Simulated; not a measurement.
Geometry relaxation, with input and output: Zr₂Se₄O (part 2 of 4)

Zr₂Se₄O (slab, 14 atoms in the cell); DFT PBEsol, scalar-relativistic, plane waves, PAW, spin-polarised; cutoff 420 eV, 2×2×1 k-mesh, Fermi–Dirac smearing of 0.05 eV, collinear spins. The structure derives from an entry of the Crystallography Open Database. The input holds or restrains some coordinates. It belongs to a series of runs on one base structure; here: end point A relaxed.

Geometry of the input (Å; fractional positions):
```
7.5960  0.0000  0.0000
-3.7980  6.5783  0.0000
0.0000  0.0000  15.6440
Zr 0.0000  0.0000  0.0639
Se 0.1667  0.3333  0.1629
Se 0.3333  0.1667  0.3608
Zr -0.0000  0.5000  0.0639
Se 0.1667  0.8333  0.1629
Se 0.3333  0.6667  0.3608
Zr 0.5000  0.0000  0.0639
Se 0.6667  0.3333  0.1629
Se 0.8333  0.1667  0.3608
Zr 0.5000  0.5000  0.0639
Se 0.6667  0.8333  0.1629
Se 0.8333  0.6667  0.3608
O  0.6075  0.4317  0.4158
O  0.7766  0.4227  0.4189
```

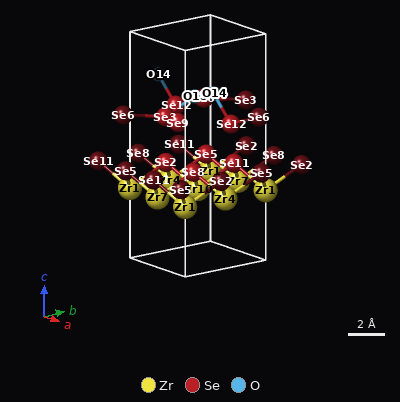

Fig. 1: The geometry at step 18 of the log (ball-and-stick view of the cell of the calculation, with the vacuum cut short, seen slightly off an axis; neighbours outside the cell are drawn fainter; atoms are numbered from 1 in the order of the input).

**Output, continued**
```
relax step   8: F+E_penalty+E_count = -61022.70244196 eV  Δ(F+E_penalty+E_count) = -6.929e-1 eV  max|allowed force component| = 1.661e0 eV/Å  Δτ_max = 0.1987 Å  (51 SCF iters, accepted)
preconditioner: auto → LDOS  [metal: Δε(μ)=0.021 eV  Ē_g=6.997 eV  σ=0.050 eV  W_gap=0.10  n_scr=136 (ndim 8)  ℏωp=11.3 eV  f_vac=0.502  D(μ)=13.49/eV (n_scr^D=68)]
spin=Collinear: LDOS preconditioning applied to the charge; magnetization (m = ρ↑ − ρ↓) channel mixes plain (no charge-response kernel on spin).
the starting moments were not kept: the SCF closed with an absolute magnetisation of 4.4e-4 μB, where they sum to 1 μB in size (1 site). That is at most 0.1 of that sum. Measured as dr2_m measures the in/out step, that magnetisation stands 4.8e-9 eV from none, at or under the dr2_threshold of 1.0e-7 eV: it is no larger than a step whose dr2_m would equal this threshold.
The SCF converged. Along the directions that its mixing steps explored, a Ritz value of the dielectric operator 1 − χ₀K read negative at each of the last 4 readings (its real part and the size of its imaginary part sum to between -0.27 and -0.26).
relax step   9: F+E_penalty+E_count = -61023.00680875 eV  Δ(F+E_penalty+E_count) = -3.044e-1 eV  max|allowed force component| = 9.182e-1 eV/Å  Δτ_max = 0.2000 Å  (25 SCF iters, accepted)
preconditioner: auto → LDOS  [metal: Δε(μ)=0.018 eV  Ē_g=7.039 eV  σ=0.050 eV  W_gap=0.09  n_scr=136 (ndim 8)  ℏωp=11.3 eV  f_vac=0.506  D(μ)=16.63/eV (n_scr^D=110)]
spin=Collinear: LDOS preconditioning applied to the charge; magnetization (m = ρ↑ − ρ↓) channel mixes plain (no charge-response kernel on spin).
the starting moments were not kept: the SCF closed with an absolute magnetisation of 8.0e-4 μB, where they sum to 1 μB in size (1 site). That is at most 0.1 of that sum. Measured as dr2_m measures the in/out step, that magnetisation stands 2.5e-8 eV from none, at or under the dr2_threshold of 1.0e-7 eV: it is no larger than a step whose dr2_m would equal this threshold.
The SCF converged. Along the directions that its mixing steps explored, a Ritz value of the dielectric operator 1 − χ₀K read negative at each of the last 4 readings (its real part and the size of its imaginary part sum to between -0.28 and -0.23).
relax step  10: F+E_penalty+E_count = -61023.29732811 eV  Δ(F+E_penalty+E_count) = -2.905e-1 eV  max|allowed force component| = 7.347e-1 eV/Å  Δτ_max = 0.1992 Å  (25 SCF iters, accepted)
preconditioner: auto → LDOS  [metal: Δε(μ)=0.007 eV  Ē_g=7.055 eV  σ=0.050 eV  W_gap=0.03  n_scr=136 (ndim 8)  ℏωp=11.3 eV  f_vac=0.508  D(μ)=17.11/eV (n_scr^D=110)]
spin=Collinear: LDOS preconditioning applied to the charge; magnetization (m = ρ↑ − ρ↓) channel mixes plain (no charge-response kernel on spin).
the starting moments were not kept: the SCF closed with an absolute magnetisation of 1.6e-3 μB, where they sum to 1 μB in size (1 site). That is at most 0.1 of that sum.
The SCF converged. Along the directions that its mixing steps explored, a Ritz value of the dielectric operator 1 − χ₀K read negative at each of the last 4 readings (its real part and the size of its imaginary part sum to between -0.19 and -0.14).
relax step  11: F+E_penalty+E_count = -61023.54515383 eV  Δ(F+E_penalty+E_count) = -2.478e-1 eV  max|allowed force component| = 7.764e-1 eV/Å  Δτ_max = 0.1952 Å  (49 SCF iters, accepted)
preconditioner: auto → LDOS  [metal: Δε(μ)=0.032 eV  Ē_g=7.113 eV  σ=0.050 eV  W_gap=0.15  n_scr=136 (ndim 8)  ℏωp=11.3 eV  f_vac=0.510  D(μ)=14.05/eV (n_scr^D=68)]
spin=Collinear: LDOS preconditioning applied to the charge; magnetization (m = ρ↑ − ρ↓) channel mixes plain (no charge-response kernel on spin).
the starting moments were not kept: the SCF closed with an absolute magnetisation of 6.9e-4 μB, where they sum to 1 μB in size (1 site). That is at most 0.1 of that sum. Measured as dr2_m measures the in/out step, that magnetisation stands 1.0e-8 eV from none, at or under the dr2_threshold of 1.0e-7 eV: it is no larger than a step whose dr2_m would equal this threshold.
The SCF converged. Along the directions that its mixing steps explored, a Ritz value of the dielectric operator 1 − χ₀K read negative at each of the last 4 readings (its real part and the size of its imaginary part sum to between -0.27 and -0.14).
relax step  12: F+E_penalty+E_count = -61023.78120131 eV  Δ(F+E_penalty+E_count) = -2.360e-1 eV  max|allowed force component| = 6.509e-1 eV/Å  Δτ_max = 0.1951 Å  (53 SCF iters, accepted)
preconditioner: auto → LDOS  [metal: Δε(μ)=0.033 eV  Ē_g=7.109 eV  σ=0.050 eV  W_gap=0.16  n_scr=136 (ndim 8)  ℏωp=11.3 eV  f_vac=0.510  D(μ)=14.43/eV (n_scr^D=68)]
spin=Collinear: LDOS preconditioning applied to the charge; magnetization (m = ρ↑ − ρ↓) channel mixes plain (no charge-response kernel on spin).
the starting moments were not kept: the SCF closed with an absolute magnetisation of 1.3e-3 μB, where they sum to 1 μB in size (1 site). That is at most 0.1 of that sum. Measured as dr2_m measures the in/out step, that magnetisation stands 6.2e-8 eV from none, at or under the dr2_threshold of 1.0e-7 eV: it is no larger than a step whose dr2_m would equal this threshold.
The SCF converged. Along the directions that its mixing steps explored, a Ritz value of the dielectric operator 1 − χ₀K read negative at each of the last 4 readings (its real part and the size of its imaginary part sum to between -0.19 and -0.11).
relax step  13: F+E_penalty+E_count = -61024.02714626 eV  Δ(F+E_penalty+E_count) = -2.459e-1 eV  max|allowed force component| = 5.513e-1 eV/Å  Δτ_max = 0.1949 Å  (51 SCF iters, accepted)
preconditioner: auto → LDOS  [metal: Δε(μ)=0.101 eV  Ē_g=7.142 eV  σ=0.050 eV  W_gap=0.47  n_scr=136 (ndim 8)  ℏωp=11.3 eV  f_vac=0.511  D(μ)=9.83/eV (n_scr^D=36)]
spin=Collinear: LDOS preconditioning applied to the charge; magnetization (m = ρ↑ − ρ↓) channel mixes plain (no charge-response kernel on spin).
the starting moments were not kept: the SCF closed with an absolute magnetisation of 2.3e-3 μB, where they sum to 1 μB in size (1 site). That is at most 0.1 of that sum.
The SCF converged. Along the directions that its mixing steps explored, a Ritz value of the dielectric operator 1 − χ₀K read negative at each of the last 4 readings (its real part and the size of its imaginary part sum to between -0.18 and -0.13).
relax step  14: F+E_penalty+E_count = -61024.25440775 eV  Δ(F+E_penalty+E_count) = -2.273e-1 eV  max|allowed force component| = 5.346e-1 eV/Å  Δτ_max = 0.1953 Å  (36 SCF iters, accepted)
preconditioner: auto → Resta (q_TF=auto, 2.152 Å⁻¹)  ε∞=3.4  [insulator: Δε(μ)=0.144 eV  Ē_g=7.432 eV  σ=0.050 eV  W_gap=0.61  n_scr=136 (ndim 8)  ℏωp=11.4 eV  f_vac=0.510  D(μ)=6.92/eV (n_scr^D=36)  ε∞_Penn≈3.4  vacuum switching on, ρ_ref=4.0e-3 e/Å³]
spin=Collinear: Resta preconditioning applied to the charge; magnetization (m = ρ↑ − ρ↓) channel mixes plain (no charge-response kernel on spin).
preconditioner: auto → LDOS  [metal: Δε(μ)=0.010 eV  Ē_g=7.215 eV  σ=0.050 eV  W_gap=0.05  n_scr=136 (ndim 8)  ℏωp=11.3 eV  f_vac=0.510  D(μ)=13.59/eV (n_scr^D=68)]
spin=Collinear: LDOS preconditioning applied to the charge; magnetization (m = ρ↑ − ρ↓) channel mixes plain (no charge-response kernel on spin).
the starting moments were not kept: the SCF closed with an absolute magnetisation of 1.0e-3 μB, where they sum to 1 μB in size (1 site). That is at most 0.1 of that sum. Measured as dr2_m measures the in/out step, that magnetisation stands 2.6e-8 eV from none, at or under the dr2_threshold of 1.0e-7 eV: it is no larger than a step whose dr2_m would equal this threshold.
The SCF converged. Along the directions that its mixing steps explored, a Ritz value of the dielectric operator 1 − χ₀K read negative at each of the last 4 readings (its real part and the size of its imaginary part sum to between -0.12 and -0.11).
relax step  15: F+E_penalty+E_count = -61024.43349611 eV  Δ(F+E_penalty+E_count) = -1.791e-1 eV  max|allowed force component| = 6.740e-1 eV/Å  Δτ_max = 0.1959 Å  (23 SCF iters, accepted)
preconditioner: auto → LDOS  [metal: Δε(μ)=0.110 eV  Ē_g=7.193 eV  σ=0.050 eV  W_gap=0.49  n_scr=136 (ndim 8)  ℏωp=11.3 eV  f_vac=0.507  D(μ)=8.00/eV (n_scr^D=36)]
spin=Collinear: LDOS preconditioning applied to the charge; magnetization (m = ρ↑ − ρ↓) channel mixes plain (no charge-response kernel on spin).
the starting moments were not kept: the SCF closed with an absolute magnetisation of 1.5e-3 μB, where they sum to 1 μB in size (1 site). That is at most 0.1 of that sum. Measured as dr2_m measures the in/out step, that magnetisation stands 5.4e-8 eV from none, at or under the dr2_threshold of 1.0e-7 eV: it is no larger than a step whose dr2_m would equal this threshold.
The SCF converged. Along the directions that its mixing steps explored, a Ritz value of the dielectric operator 1 − χ₀K read negative at each of the last 4 readings (its real part and the size of its imaginary part sum to between -0.042 and -0.040).
relax step  16: F+E_penalty+E_count = -61024.50393604 eV  Δ(F+E_penalty+E_count) = -7.044e-2 eV  max|allowed force component| = 1.939e-1 eV/Å  Δτ_max = 0.1908 Å  (27 SCF iters, accepted)
preconditioner: auto → LDOS  [metal: Δε(μ)=0.005 eV  Ē_g=7.186 eV  σ=0.050 eV  W_gap=0.03  n_scr=136 (ndim 8)  ℏωp=11.3 eV  f_vac=0.504  D(μ)=11.07/eV (n_scr^D=48)]
spin=Collinear: LDOS preconditioning applied to the charge; magnetization (m = ρ↑ − ρ↓) channel mixes plain (no charge-response kernel on spin).
the starting moments were not kept: the SCF closed with an absolute magnetisation of 1.9e-3 μB, where they sum to 1 μB in size (1 site). That is at most 0.1 of that sum. Measured as dr2_m measures the in/out step, that magnetisation stands 9.1e-8 eV from none, at or under the dr2_threshold of 1.0e-7 eV: it is no larger than a step whose dr2_m would equal this threshold.
The SCF converged. Along the directions that its mixing steps explored, a Ritz value of the dielectric operator 1 − χ₀K read negative at each of the last 4 readings (its real part and the size of its imaginary part sum to between -0.030 and -0.028).
relax step  17: F+E_penalty+E_count = -61024.52108110 eV  Δ(F+E_penalty+E_count) = -1.715e-2 eV  max|allowed force component| = 3.172e-1 eV/Å  Δτ_max = 0.1944 Å  (23 SCF iters, accepted)
preconditioner: auto → LDOS  [metal: Δε(μ)=0.060 eV  Ē_g=7.198 eV  σ=0.050 eV  W_gap=0.27  n_scr=136 (ndim 8)  ℏωp=11.3 eV  f_vac=0.507  D(μ)=12.34/eV (n_scr^D=56)]
spin=Collinear: LDOS preconditioning applied to the charge; magnetization (m = ρ↑ − ρ↓) channel mixes plain (no charge-response kernel on spin).
the starting moments were not kept: the SCF closed with an absolute magnetisation of 1.6e-3 μB, where they sum to 1 μB in size (1 site). That is at most 0.1 of that sum. Measured as dr2_m measures the in/out step, that magnetisation stands 6.7e-8 eV from none, at or under the dr2_threshold of 1.0e-7 eV: it is no larger than a step whose dr2_m would equal this threshold.
The SCF converged. Along the directions that its mixing steps explored, a Ritz value of the dielectric operator 1 − χ₀K read negative at each of the last 4 readings (its real part and the size of its imaginary part sum to between -0.053 and -0.052).
relax step  18: F+E_penalty+E_count = -61024.54574911 eV  Δ(F+E_penalty+E_count) = -2.467e-2 eV  max|allowed force component| = 1.324e-1 eV/Å  Δτ_max = 0.2000 Å  (22 SCF iters, accepted)
preconditioner: auto → LDOS  [metal: Δε(μ)=0.007 eV  Ē_g=7.199 eV  σ=0.050 eV  W_gap=0.03  n_scr=136 (ndim 8)  ℏωp=11.3 eV  f_vac=0.509  D(μ)=12.84/eV (n_scr^D=68)]
spin=Collinear: LDOS preconditioning applied to the charge; magnetization (m = ρ↑ − ρ↓) channel mixes plain (no charge-response kernel on spin).
the starting moments were not kept: the SCF closed with an absolute magnetisation of 1.1e-3 μB, where they sum to 1 μB in size (1 site). That is at most 0.1 of that sum. Measured as dr2_m measures the in/out step, that magnetisation stands 3.8e-8 eV from none, at or under the dr2_threshold of 1.0e-7 eV: it is no larger than a step whose dr2_m would equal this threshold.
The SCF converged. Along the directions that its mixing steps explored, a Ritz value of the dielectric operator 1 − χ₀K read negative at each of the last 4 readings (its real part and the size of its imaginary part sum to between -0.073 and -0.071).
relax step  19: F+E_penalty+E_count = -61024.55824226 eV  Δ(F+E_penalty+E_count) = -1.249e-2 eV  max|allowed force component| = 6.036e-2 eV/Å  Δτ_max = 0.1949 Å  (24 SCF iters, accepted)
preconditioner: auto → LDOS  [metal: Δε(μ)=0.034 eV  Ē_g=7.193 eV  σ=0.050 eV  W_gap=0.17  n_scr=136 (ndim 8)  ℏωp=11.3 eV  f_vac=0.509  D(μ)=12.72/eV (n_scr^D=68)]
spin=Collinear: LDOS preconditioning applied to the charge; magnetization (m = ρ↑ − ρ↓) channel mixes plain (no charge-response kernel on spin).
the starting moments were not kept: the SCF closed with an absolute magnetisation of 1.7e-3 μB, where they sum to 1 μB in size (1 site). That is at most 0.1 of that sum. Measured as dr2_m measures the in/out step, that magnetisation stands 7.2e-8 eV from none, at or under the dr2_threshold of 1.0e-7 eV: it is no larger than a step whose dr2_m would equal this threshold.
The SCF converged. Along the directions that its mixing steps explored, a Ritz value of the dielectric operator 1 − χ₀K read negative at each of the last 4 readings (its real part and the size of its imaginary part sum to between -0.070 and -0.067).
relax step  20: F+E_penalty+E_count = -61024.56484379 eV  Δ(F+E_penalty+E_count) = -6.602e-3 eV  max|allowed force component| = 7.199e-2 eV/Å  Δτ_max = 0.1508 Å  (26 SCF iters, accepted)
preconditioner: auto → LDOS  [metal: Δε(μ)=0.055 eV  Ē_g=7.176 eV  σ=0.050 eV  W_gap=0.27  n_scr=136 (ndim 8)  ℏωp=11.3 eV  f_vac=0.508  D(μ)=11.92/eV (n_scr^D=56)]
spin=Collinear: LDOS preconditioning applied to the charge; magnetization (m = ρ↑ − ρ↓) channel mixes plain (no charge-response kernel on spin).
the starting moments were not kept: the SCF closed with an absolute magnetisation of 2.1e-3 μB, where they sum to 1 μB in size (1 site). That is at most 0.1 of that sum.
The SCF converged. Along the directions that its mixing steps explored, a Ritz value of the dielectric operator 1 − χ₀K read negative at each of the last 4 readings (its real part and the size of its imaginary part sum to between -0.064 and -0.064).
relax step  21: F+E_penalty+E_count = -61024.56969867 eV  Δ(F+E_penalty+E_count) = -4.855e-3 eV  max|allowed force component| = 7.687e-2 eV/Å  Δτ_max = 0.0920 Å  (23 SCF iters, accepted)
preconditioner: auto → LDOS  [metal: Δε(μ)=0.064 eV  Ē_g=7.170 eV  σ=0.050 eV  W_gap=0.31  n_scr=136 (ndim 8)  ℏωp=11.3 eV  f_vac=0.508  D(μ)=11.45/eV (n_scr^D=50)]
spin=Collinear: LDOS preconditioning applied to the charge; magnetization (m = ρ↑ − ρ↓) channel mixes plain (no charge-response kernel on spin).
the starting moments were not kept: the SCF closed with an absolute magnetisation of 3.1e-3 μB, where they sum to 1 μB in size (1 site). That is at most 0.1 of that sum.
The SCF converged. Along the directions that its mixing steps explored, a Ritz value of the dielectric operator 1 − χ₀K read negative at each of the last 4 readings (its real part and the size of its imaginary part sum to between -0.058 and -0.0033).
relax step  22: F+E_penalty+E_count = -61024.57373186 eV  Δ(F+E_penalty+E_count) = -4.033e-3 eV  max|allowed force component| = 9.126e-2 eV/Å  Δτ_max = 0.0935 Å  (20 SCF iters, accepted)
preconditioner: auto → LDOS  [metal: Δε(μ)=0.002 eV  Ē_g=7.163 eV  σ=0.050 eV  W_gap=0.01  n_scr=136 (ndim 8)  ℏωp=11.3 eV  f_vac=0.509  D(μ)=12.76/eV (n_scr^D=68)]
spin=Collinear: LDOS preconditioning applied to the charge; magnetization (m = ρ↑ − ρ↓) channel mixes plain (no charge-response kernel on spin).
the starting moments were not kept: the SCF closed with an absolute magnetisation of 3.6e-3 μB, where they sum to 1 μB in size (1 site). That is at most 0.1 of that sum.
The SCF converged. Along the directions that its mixing steps explored, a Ritz value of the dielectric operator 1 − χ₀K read negative at each of the last 4 readings (its real part and the size of its imaginary part sum to between -0.062 and -0.024).
relax step  23: F+E_penalty+E_count = -61024.57423799 eV  Δ(F+E_penalty+E_count) = -5.061e-4 eV  max|allowed force component| = 1.449e-1 eV/Å  Δτ_max = 0.1546 Å  (36 SCF iters, accepted)
preconditioner: auto → LDOS  [metal: Δε(μ)=0.082 eV  Ē_g=7.313 eV  σ=0.050 eV  W_gap=0.38  n_scr=136 (ndim 8)  ℏωp=11.3 eV  f_vac=0.509  D(μ)=11.04/eV (n_scr^D=48)]
spin=Collinear: LDOS preconditioning applied to the charge; magnetization (m = ρ↑ − ρ↓) channel mixes plain (no charge-response kernel on spin).
the starting moments were not kept: the SCF closed with an absolute magnetisation of 4.3e-3 μB, where they sum to 1 μB in size (1 site). That is at most 0.1 of that sum.
The SCF converged. Along the directions that its mixing steps explored, a Ritz value of the dielectric operator 1 − χ₀K read negative at each of the last 4 readings (its real part and the size of its imaginary part sum to between -0.068 and -0.066).
relax step  24: F+E_penalty+E_count = -61024.57791078 eV  Δ(F+E_penalty+E_count) = -3.673e-3 eV  max|allowed force component| = 9.872e-2 eV/Å  Δτ_max = 0.0423 Å  (24 SCF iters, accepted)
preconditioner: auto → LDOS  [metal: Δε(μ)=0.068 eV  Ē_g=7.171 eV  σ=0.050 eV  W_gap=0.33  n_scr=136 (ndim 8)  ℏωp=11.3 eV  f_vac=0.509  D(μ)=11.43/eV (n_scr^D=50)]
spin=Collinear: LDOS preconditioning applied to the charge; magnetization (m = ρ↑ − ρ↓) channel mixes plain (no charge-response kernel on spin).
the starting moments were not kept: the SCF closed with an absolute magnetisation of 4.8e-3 μB, where they sum to 1 μB in size (1 site). That is at most 0.1 of that sum.
relax step  25: F+E_penalty+E_count = -61024.57871014 eV  Δ(F+E_penalty+E_count) = -7.994e-4 eV  max|allowed force component| = 8.953e-2 eV/Å  Δτ_max = 0.0253 Å  (9 SCF iters, accepted)
preconditioner: auto → LDOS  [metal: Δε(μ)=0.064 eV  Ē_g=7.174 eV  σ=0.050 eV  W_gap=0.30  n_scr=136 (ndim 8)  ℏωp=11.3 eV  f_vac=0.509  D(μ)=11.58/eV (n_scr^D=50)]
spin=Collinear: LDOS preconditioning applied to the charge; magnetization (m = ρ↑ − ρ↓) channel mixes plain (no charge-response kernel on spin).
the starting moments were not kept: the SCF closed with an absolute magnetisation of 5.6e-3 μB, where they sum to 1 μB in size (1 site). That is at most 0.1 of that sum.
The SCF converged. Along the directions that its mixing steps explored, a Ritz value of the dielectric operator 1 − χ₀K read negative at each of the last 4 readings (its real part and the size of its imaginary part sum to between -0.073 and -0.072).
relax step  26: F+E_penalty+E_count = -61024.57911524 eV  Δ(F+E_penalty+E_count) = -4.051e-4 eV  max|allowed force component| = 4.857e-2 eV/Å  Δτ_max = 0.0239 Å  (22 SCF iters, accepted)
preconditioner: auto → LDOS  [metal: Δε(μ)=0.060 eV  Ē_g=7.175 eV  σ=0.050 eV  W_gap=0.29  n_scr=136 (ndim 8)  ℏωp=11.3 eV  f_vac=0.509  D(μ)=11.75/eV (n_scr^D=50)]
spin=Collinear: LDOS preconditioning applied to the charge; magnetization (m = ρ↑ − ρ↓) channel mixes plain (no charge-response kernel on spin).
the starting moments were not kept: the SCF closed with an absolute magnetisation of 5.3e-3 μB, where they sum to 1 μB in size (1 site). That is at most 0.1 of that sum.
The SCF converged. Along the directions that its mixing steps explored, a Ritz value of the dielectric operator 1 − χ₀K read negative at each of the last 4 readings (its real part and the size of its imaginary part sum to between -0.079 and -0.065).
relax step  27: F+E_penalty+E_count = -61024.57926943 eV  Δ(F+E_penalty+E_count) = -1.542e-4 eV  max|allowed force component| = 2.969e-2 eV/Å  Δτ_max = 0.0249 Å  (28 SCF iters, accepted)
```

The PBEsol relaxation behind this (14 atoms in its input) took 14 min (wall time) on 4 threads of Intel Xeon Platinum 8375C (Ice Lake), with a peak memory of 2.5 GiB. Command: `dft run input.yaml --threads 4 --pin off --max-ram 10240MiB --backend cpu --events-out ev --progress --plain --runs-dir out`. The host was shared, so the time is rough. The program was a development build.
